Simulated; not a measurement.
**Quasiparticle gap of CsGeCl3 (R3m)**

Aim: the quasiparticle gap of CsGeCl3 (R3m), starting from HSE06.

Method: HSE06, then G0W0 on it, plane waves, PAW, in the unnamed code.

**1. The starting structure**

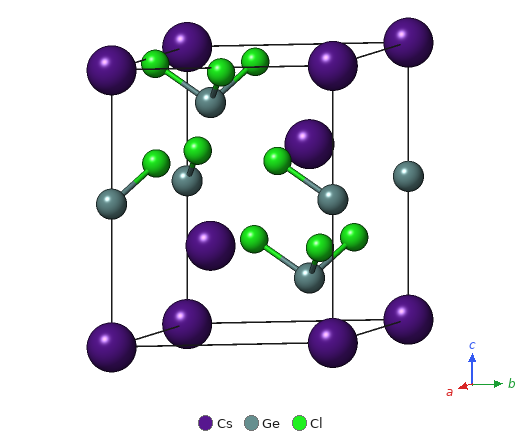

Start, viewed slightly off an axis; caesium purple, germanium teal, chlorine green. This picture shows the conventional cell, with its axes. Bonds to atoms that aren't drawn are left out. Some periodic images of atoms are drawn too.

The cell and positions are those that the Materials Project relaxed with its own functionals (PBE, PBE+U or r2SCAN), kept fixed. Spin-orbit coupling is left out unless a step names it. The default PAW set here is soft_2. Its files were made with PBE.

**2. HSE06 levels on the mesh and at listed points**

HSE06 mixes in a quarter of exact exchange at short range.

This step: DFT, HSE06, plane waves, PAW.

input.yaml

```yaml
crystal:
  lattice:
    - [3.8468163907, 2.2209604787, 3.1783005336]
    - [-3.8468163907, 2.2209604787, 3.1783005336]
    - [0.0, -4.4419209574, 3.1783005336]
  atoms:
    - { symbol: Cs, position: [0.99840335, 0.99840335, 0.99840335] }
    - { symbol: Ge, position: [0.51553315, 0.51553315, 0.51553315] }
    - { symbol: Cl, position: [0.49671267, 0.49671267, 0.94863817] }
    - { symbol: Cl, position: [0.49671267, 0.94863817, 0.49671267] }
    - { symbol: Cl, position: [0.94863817, 0.49671267, 0.49671267] }
kpoints:
  mp_grid: { grid: [4, 4, 4] }
  band_path:
    path:
      - [0.0, 0.0, 0.0]
      - [0.5, 0.5, 0.5]
      - [0.5077962409, 0.4922037591, 0.5]
      - [0.5, -0.4922037591, 0.4922037591]
      - [0.5, 0.0, 0.0]
      - [0.4961018796, -0.4961018796, 0.0]
      - [0.5038981204, 0.0, 0.4961018796]
      - [0.5, 0.0, 0.5]
    npoints: 1
hamiltonian:
  xc: hse06
scf:
  occupations: { method: fixed }
  n_extra_bands: 5
output:
  forces: true
  stress: true
  eigenvalues: true
```

Run with:

```sh
$ dft run input.yaml --threads 3 --pin off --max-ram 64512MiB --backend cuda --events-out ev --progress --plain --runs-dir out --devices 1 --max-vram 24GiB  # rebuilt from the run's record
```

Numbers of over 12 decimals in the logs are rounded to 6 here.

Log:

```text
Warning: output.stress: scf.convergence.dr2_threshold = 1e-7 eV (the SCF's general default) is looser than the 5e-10 eV advised for a printed stress (1e-10 eV for each atom of the cell: 5). What an SCF threshold leaves in a stress goes as its square root, and in the free energy as the threshold itself, and one threshold admits the most on a small cell: [figures from the program's tests cut] Set scf.convergence.dr2_threshold to 5e-10 eV or tighter. The threshold is an SCF's pass mark: one that does not reach it within its budget of iterations ends unconverged, or closes short of it on a stop that the run arms, and scf.convergence.dr2_threshold's page says what that costs each kind of run
Warning: output.stress: scf.exx.energy_threshold = 1e-6 eV is looser than the 5e-8 eV advised for a stress under a hybrid functional (1e-8 eV for each atom of the cell: 5). Every SCF of the exchange loop can meet its threshold on dr2 while the loop round them stops early: no threshold on dr2 bounds what that leaves in the stress. Set scf.exx.energy_threshold to 5e-8 eV or tighter. The threshold is the loop's pass mark: a loop that does not reach it within its budget of cycles ends unconverged, and scf.exx.energy_threshold's page has the law
scf.n_extra_bands = 5 over 22 filled bands (N_el = 44.0): the run solves 27 bands
GPUs: using 1 of 1 available (devices: 1).
Engine: dft, x86_64-unknown-linux-gnu
Pseudopotentials: kind: paw
Pseudopotential: Cs, paw, valence charge 9, recommended cutoff 420 eV (normal), Cs.paw
Pseudopotential: Ge, paw, valence charge 14, recommended cutoff 420 eV (normal), Ge.paw
Pseudopotential: Cl, paw, valence charge 7, recommended cutoff 420 eV (normal), Cl.paw
Functional definition: HSE06
  parameter a = 0.25
  parameter omega = 0.11/bohr
  exchange = pbe_x - a*pbe_x_sr(omega) + a*exact_x_sr(omega)
  correlation = pbe_c
davidson cushion auto → on  (no smearing: the cushion is to keep the highest requested band from converging to the state above it; pin scf.eigensolver.cushion to override)
device memory: the entry about to start is reckoned to put 1.1 GiB on a device that reports 66.2 GiB free (of which the cap on the GPU budget leaves the run 24.0 GiB)
GPU FFT provider: cuFFT
GPU libraries: cuBLAS 13.8.2, cuFFT 12.4.0, cuSOLVER 12.3.4
Crystal: 5 atoms, lattice volume = 162.925 Å³
Basis set: ecut = 420 eV, 3179 PW (Γ), exchange–correlation on 80×80×80 points (8 copies of the dense FFT grid, shifted against one another)
Bands: 27, of which v1, the nominal top of the filled ones, is band 22 counted from 1 (21 counted from 0)
Symmetry: 6 space group operations
Space group: R3m (ITA 160), of the structure as read, at distance tolerance 5.5e-5 Å
k-points: 13 of 64 (time reversal used)
Non-local potential: Cs, projectors of the file, l = 0: 3, l = 1: 2, l = 2: 2, l = 3: 2
Non-local potential: Ge, projectors of the file, l = 0: 2, l = 1: 2, l = 2: 3, l = 3: 1
Non-local potential: Cl, projectors of the file, l = 0: 2, l = 1: 2, l = 2: 2
PAW form: soft (Blöchl's): semilocal exchange-correlation on the pseudo side does not see the compensation charge
PAW frozen core: Cs, regenerated for the run's functional, and the local potential with it (the file was generated under x = pbe(κ = 0.804, μ = 0.219515), c = pbe(β = 0.066725))
PAW frozen core: Ge, regenerated for the run's functional, and the local potential with it (the file was generated under x = pbe(κ = 0.804, μ = 0.219515), c = pbe(β = 0.066725))
PAW frozen core: Cl, regenerated for the run's functional, and the local potential with it (the file was generated under x = pbe(κ = 0.804, μ = 0.219515), c = pbe(β = 0.066725))
PAW one-centre angular grid: Cs, 194 points (default); XC on 96 Gauss nodes
PAW one-centre angular grid: Ge, 590 points (default); XC on 64 Gauss nodes
PAW one-centre angular grid: Cl, 110 points (default); XC on 64 Gauss nodes
Initial density: superposition of atomic densities (neutral atoms: chi_scale 0, normalization atom), corrected by the library's trained network
Initial wavefunctions: pseudopotential atomic-orbital guess
GPU buffer pool allocated for 64000 grid points (all kernels)
GPU transforms: local potential and band sums: pruned to the plane-wave sphere, on 40×40×40
Functional: x = pbe(κ = 0.804, μ = 0.219515), c = pbe(β = 0.066725), warm-up for x = pbe(κ = 0.804, μ = 0.219515) + 0.25 (exact − pbe) at short range (hse, ω = 0.207870 Å⁻¹), c = pbe(β = 0.066725); HSE06 as pw.x's `hse` composes it (authors' and Libxc's form: `xc: wpbeh`)
SCF iter   1: F=—  HF=-13211.039949 eV  |F-HF|=—  |Δ(HF+E_count)|=         —  Δρ=1.00e-3  dr2=1.88e-3  ethr=1.77e-3  ⟨swp⟩=13.0  Hψ=1735  notcnv=0
preconditioner: auto → none  [insulator: Δε(μ)=2.103 eV  Ē_g=10.983 eV  n_scr=26 (ndim 8)  ℏωp=16.5 eV  f_vac=0.066]
SCF iter   2: F=-13211.041276 eV  HF=-13211.041286 eV  |F-HF|=1.02e-5  |Δ(HF+E_count)|=   1.34e-3  Δρ=4.26e-4  dr2=2.85e-4  ethr=4.27e-6  ⟨swp⟩=6.9  Hψ=1456  notcnv=0  defer=7
SCF 1 stopped early in 2 iterations: F = -13211.041276 eV  dr2 = 2.85e-4
  greatest PAW one-centre occupation: 0.999 electrons in one spin orbital (limit 2), on the Ge atom at site 1 (counted from 0), in its partial waves of l = 2
device memory: the entry about to start is reckoned to put 1.5 GiB (of the 1.6 GiB reckoned in all, the device holds 0.1 GiB already) on a device that reports 68.3 GiB free (of which the cap on the GPU budget leaves the run 23.9 GiB)
GPU FFT provider: cuFFT
GPU libraries: cuBLAS 13.8.2, cuFFT 12.4.0, cuSOLVER 12.3.4
Initial density: handed on by an earlier stage of this run
Initial wavefunctions: those handed on with the density
GPU buffer pool allocated for 64000 grid points (all kernels)
GPU transforms: local potential and band sums: pruned to the plane-wave sphere, on 40×40×40
Functional: x = pbe(κ = 0.804, μ = 0.219515) + 0.25 (exact − pbe) at short range (hse, ω = 0.207870 Å⁻¹), c = pbe(β = 0.066725); HSE06 as pw.x's `hse` composes it (authors' and Libxc's form: `xc: wpbeh`)
Exchange kernel: α = 0.2500, screened, ω = 0.2079 Å⁻¹, Wigner–Seitz truncation, v(0) = 1046.3657 eV·Å³, q-mesh 4×4×4, nearest image of the exchange supercell L = 21.85 Å, pair-density grid 24×24×24, without the augmentation charges, whose exchange is taken in its separable form by FFT convolution over the k-point mesh (sized by the pseudopotential files, 40×40×40 at the most), smooth part of the exact exchange by density-matrix convolution in up to 6.20 GiB of GPU memory as planned if the GPU has room (build and FFT work areas not counted)
Frozen-core exchange: fock
SCF iter   1: F=—  HF=-13218.834885 eV  |F-HF|=—  |Δ(HF+E_count)|=         —  Δρ=5.07e-3  dr2=2.41e-2  ethr=6.49e-6  ⟨swp⟩=8.7  Hψ=1774  notcnv=0
preconditioner: auto → none  [insulator: Δε(μ)=2.830 eV  Ē_g=10.469 eV  n_scr=26 (ndim 8)  ℏωp=14.8 eV  f_vac=0.065]
SCF iter   2: F=—  HF=-13218.820045 eV  |F-HF|=—  |Δ(HF+E_count)|=   1.48e-2  Δρ=1.65e-3  dr2=3.29e-3  ethr=6.49e-6  ⟨swp⟩=4.0  Hψ=1148  notcnv=0
SCF iter   3: F=—  HF=-13218.828572 eV  |F-HF|=—  |Δ(HF+E_count)|=   8.53e-3  Δρ=9.96e-4  dr2=9.38e-4  ethr=5.10e-6  ⟨swp⟩=3.6  Hψ=1016  notcnv=0  defer=1
iter 4 solved again at ethr=1.06e-7 eV; its pass at ethr=2.00e-6 eV (dr2=4.68e-5 eV) is discarded
SCF iter   4: F=—  HF=-13218.828285 eV  |F-HF|=—  |Δ(HF+E_count)|=   2.87e-4  Δρ=2.56e-4  dr2=6.14e-5  ethr=1.06e-7  ⟨swp⟩=3.9  Hψ=1741  notcnv=0
SCF iter   5: F=—  HF=-13218.828389 eV  |F-HF|=—  |Δ(HF+E_count)|=   1.04e-4  Δρ=8.81e-5  dr2=1.65e-5  ethr=1.06e-7  ⟨swp⟩=4.7  Hψ=1002  notcnv=0  defer=3
SCF iter   6: F=-13218.828384 eV  HF=-13218.828385 eV  |F-HF|=1.38e-6  |Δ(HF+E_count)|=   3.57e-6  Δρ=2.22e-5  dr2=3.13e-6  ethr=3.40e-8  ⟨swp⟩=3.8  Hψ=1027  notcnv=0
SCF 2 stopped early in 6 iterations: F = -13218.828384 eV  dr2 = 3.13e-6
  Residual-converged pass: ⟨swp⟩=4.0  Hψ=1125  notcnv=0  max |occ|·‖R‖ = 6.4e-6 eV (tolerance 6.7e-6 eV)  dr2=3.22e-6  dr2_onsite=1.03e-7  max |Δocc| = 0.0e0
  greatest PAW one-centre occupation: 0.998 electrons in one spin orbital (limit 2), on the Ge atom at site 1 (counted from 0), in its partial waves of l = 2
hybrid outer 1: dexx = +1.018e-2 eV, tail = 4.13e-5 eV
GPU FFT provider: cuFFT
GPU libraries: cuBLAS 13.8.2, cuFFT 12.4.0, cuSOLVER 12.3.4
GPU buffer pool allocated for 64000 grid points (all kernels)
GPU transforms: local potential and band sums: pruned to the plane-wave sphere, on 40×40×40
Exchange kernel: α = 0.2500, screened, ω = 0.2079 Å⁻¹, Wigner–Seitz truncation, v(0) = 1046.3657 eV·Å³, q-mesh 4×4×4, nearest image of the exchange supercell L = 21.85 Å, pair-density grid 24×24×24, without the augmentation charges, whose exchange is taken in its separable form by FFT convolution over the k-point mesh (sized by the pseudopotential files, 40×40×40 at the most), smooth part of the exact exchange by density-matrix convolution in up to 6.20 GiB of GPU memory as planned if the GPU has room (build and FFT work areas not counted)
Frozen-core exchange: fock
SCF iter   1: F=—  HF=-13218.828353 eV  |F-HF|=—  |Δ(HF+E_count)|=         —  Δρ=3.00e-5  dr2=1.14e-6  ethr=4.70e-7  ⟨swp⟩=3.3  Hψ=879  notcnv=0
preconditioner: auto → none  [insulator: Δε(μ)=2.852 eV  Ē_g=10.465 eV  n_scr=26 (ndim 8)  ℏωp=14.8 eV  f_vac=0.070]
SCF iter   2: F=—  HF=-13218.828353 eV  |F-HF|=—  |Δ(HF+E_count)|=   8.67e-7  Δρ=1.82e-5  dr2=4.05e-7  ethr=2.22e-9  ⟨swp⟩=5.4  Hψ=1272  notcnv=0  defer=5
SCF iter   3: F=—  HF=-13218.828353 eV  |F-HF|=—  |Δ(HF+E_count)|=   8.52e-8  Δρ=7.22e-6  dr2=3.71e-8  ethr=7.90e-10  ⟨swp⟩=3.0  Hψ=884  notcnv=0
SCF iter   4: F=—  HF=-13218.828353 eV  |F-HF|=—  |Δ(HF+E_count)|=   4.63e-8  Δρ=1.71e-6  dr2=2.90e-9  ethr=7.39e-11  ⟨swp⟩=5.8  Hψ=1085  notcnv=0  defer=8
SCF iter   5: F=-13218.828353 eV  HF=-13218.828353 eV  |F-HF|=7.28e-11  |Δ(HF+E_count)|=  3.78e-10  Δρ=3.83e-7  dr2=2.68e-10  ethr=5.41e-12  ⟨swp⟩=3.4  Hψ=1013  notcnv=0  defer=1
SCF 3 converged in 5 iterations: F = -13218.828353 eV  dr2 = 2.68e-10
  Residual-converged pass: ⟨swp⟩=3.0  Hψ=858  notcnv=0  max |occ|·‖R‖ = 6.8e-7 eV (tolerance 7.0e-7 eV)  dr2=2.66e-10  dr2_onsite=1.48e-11  max |Δocc| = 0.0e0
hybrid outer 2: dexx = +1.018e-6 eV, tail = 2.19e-8 eV, Δε = 2.10e-3 eV (about 6.02e-5 eV left of the loop's levels), ΔF = 1.43e-2 eV/Å (tail 1.90e-3)
GPU FFT provider: cuFFT
GPU libraries: cuBLAS 13.8.2, cuFFT 12.4.0, cuSOLVER 12.3.4
GPU buffer pool allocated for 64000 grid points (all kernels)
GPU transforms: local potential and band sums: pruned to the plane-wave sphere, on 40×40×40
Exchange kernel: α = 0.2500, screened, ω = 0.2079 Å⁻¹, Wigner–Seitz truncation, v(0) = 1046.3657 eV·Å³, q-mesh 4×4×4, nearest image of the exchange supercell L = 21.85 Å, pair-density grid 24×24×24, without the augmentation charges, whose exchange is taken in its separable form by FFT convolution over the k-point mesh (sized by the pseudopotential files, 40×40×40 at the most), smooth part of the exact exchange by density-matrix convolution in up to 6.20 GiB of GPU memory as planned if the GPU has room (build and FFT work areas not counted)
Frozen-core exchange: fock
SCF iter   1: F=—  HF=-13218.828353 eV  |F-HF|=—  |Δ(HF+E_count)|=         —  Δρ=1.31e-6  dr2=1.27e-9  ethr=2.49e-10  ⟨swp⟩=5.6  Hψ=855  notcnv=0
SCF iter   2: F=-13218.828353 eV  HF=-13218.828353 eV  |F-HF|=5.28e-11  |Δ(HF+E_count)|=  2.75e-10  Δρ=2.97e-7  dr2=9.02e-11  ethr=2.75e-12  ⟨swp⟩=4.8  Hψ=1107  notcnv=0
SCF 4 converged in 2 iterations: F = -13218.828353 eV  dr2 = 9.02e-11
  Residual-converged pass: ⟨swp⟩=3.0  Hψ=760  notcnv=0  max |occ|·‖R‖ = 6.6e-7 eV (tolerance 6.7e-7 eV)  dr2=9.23e-11  dr2_onsite=1.57e-10  max |Δocc| = 0.0e0
hybrid outer 3: dexx = +2.636e-10 eV, tail = 4.98e-10 eV, Δε = 6.13e-5 eV (about 1.64e-5 eV left of the loop's levels), ΔF = 3.46e-5 eV/Å (tail 1.94e-4)
the search or the solves at the SCF's close seem to have found levels that the self-consistency loop had missed (the run counts 1). By its estimate they hold under 1e-12 electrons; where the run keeps them, the occupations were computed again with them
device memory: the entry about to start is reckoned to put 0.7 GiB on a device that reports 65.7 GiB free (of which the cap on the GPU budget leaves the run 24.0 GiB)
NSCF: frozen V_eff on 8 k-points
hybrid SCF converged: 3 outer / 13 inner (+2 warm-up), last move |dexx| = 2.64e-10 eV, tail = 4.98e-10 eV
Stability not checked: this state was not tested for a lower state beside it, because the functional holds exact exchange (a hybrid, or Hartree-Fock), whose exchange loop this test does not read (fock_operator; see scf.lower_state_search)
Free energy (F): -13218.828353 eV
Frozen-core exchange: fock
Harris-Foulkes:  -13218.828353 eV  (|F-HF|=5.28e-11)
Internal energy: -13218.828353 eV  (E = F + TS)
E sigma→0 (E₀):  -13218.828353 eV
Fermi energy:    3.360802 eV
--- Per-component energies (eV) ---
  E_band       = -411.842563
  E_kinetic    = 733.229031
  E_local      = -4204.725567  (includes V_loc(G=0)·N_el)
  E_nonlocal   = 529.079841
  E_hartree    = 1740.847717
  E_xc         = -458.839518
  E_vxc        = -445.255399  (∫ρ·V_xc dr)
  E_exx        = -116.115104  (= α·E_x^exact, valence–valence)
  E_paw        = -9062.033026  (= ΣΔE_a)
  E_vpaw       = -273.636183  (= ΣTr[D̂ρ^β])
  E_aug_tail   = 0.000585  (compensation charges beyond the density's cutoff)
  E_ewald      = -2379.415687
  E_core_change = -0.856624  (= ΣΔE_core)
  E_smearing   = -0.000000  (= −TS)
  E_closure    = 0.000000  (closes the sum)
  Σ components = -13218.828353   (vs F -13218.828353, Δ=0.00e0)
--- Forces (eV/Å), atoms counted from 1 ---
  atom   1  Cs     0.00000000    -0.00000000     0.00536593
  atom   2  Ge    -0.00000000     0.00000000    -0.04294042
  atom   3  Cl    -0.00000000     0.00775959     0.01251407
  atom   4  Cl     0.00672000    -0.00387979     0.01251407
  atom   5  Cl    -0.00672000    -0.00387979     0.01251407
  max |Σ_I F_I| component: 3.23e-5 eV/Å
--- Stress (GPa, compression-positive) ---
        0.451809      -0.000000      -0.000000
       -0.000000       0.451809       0.000000
       -0.000000       0.000000       0.496231
  P = ⅓ Tr σ = 0.4666 GPa (4.666 kbar)
--- Band table (eV; the first three rows and the last of 13) ---
  k-point 0: bands = [... 18 lower, 0.1140, 0.2557, 0.2557, 0.5564, 7.7056, 8.4577, 8.4577, 9.1959, ... 1 higher]
  k-point 1: bands = [... 18 lower, 0.0705, 0.1098, 0.2078, 0.9213, 8.2273, 8.6205, 8.8628, 8.9701, ... 1 higher]
  k-point 2: bands = [... 18 lower, 0.0065, 0.1032, 0.1372, 1.5616, 7.0876, 8.9848, 9.3924, 9.6469, ... 1 higher]
  k-point 12: bands = [... 18 lower, 0.5119, 0.5119, 0.5701, 3.3608, 6.2127, 6.2127, 6.2845, 9.5671, ... 1 higher]
```

Elapsed: 31 s, on 1 × NVIDIA H100 80GB HBM3 (shared by 3 runs) with 3 threads of AMD EPYC 7R13 (Zen 3), shared host; peak memory 3.2 GiB.

Numbers from this step:

| Property | Result |
| --- | --- |
| gap | 2.852 eV |
| valence top at | T |
| conduction bottom at | T |
| least direct gap | 2.852 eV |
| exact-exchange fraction | 0.25 |

Over mesh and listed points the gap is 2.852 eV, direct, at k = (0.500, 0.500, 0.500). The program's warnings for this run: stress exchange threshold loose; stress scf threshold loose.

[end of part 1 of 2]

[Paths, hosts, dates, memory and timing lines, banners, echoed tables and standing remarks are left out of the program output.]

[Logs are printed without paths, hosts, clocks, repeated set-up lines and the standing remarks that a program may print on its own settings, such as how far it seeks lower states.]

[Runs of the session that timed out or met a known fault of the program may be left out.]

[Cells called generated may have been cut or substituted from an entry of the Crystallography Open Database or the Materials Project.]

[Hosts, paths, dates, database ids (printed as entryN), source tags and the programs' standing remarks are cut or masked in the printed files.]

[Where an RPA ε∞ is given, it is that of the G0W0 mesh and is not shown converged in it. Names of k-points follow the symmetry that the program found, which can be lower than the space group named. Band edges on a path are those of the sampled points; other points can move an edge, and change direct to indirect where valleys lie close.]

[Hybrid gaps are those of their k-mesh and are not shown converged in it.]
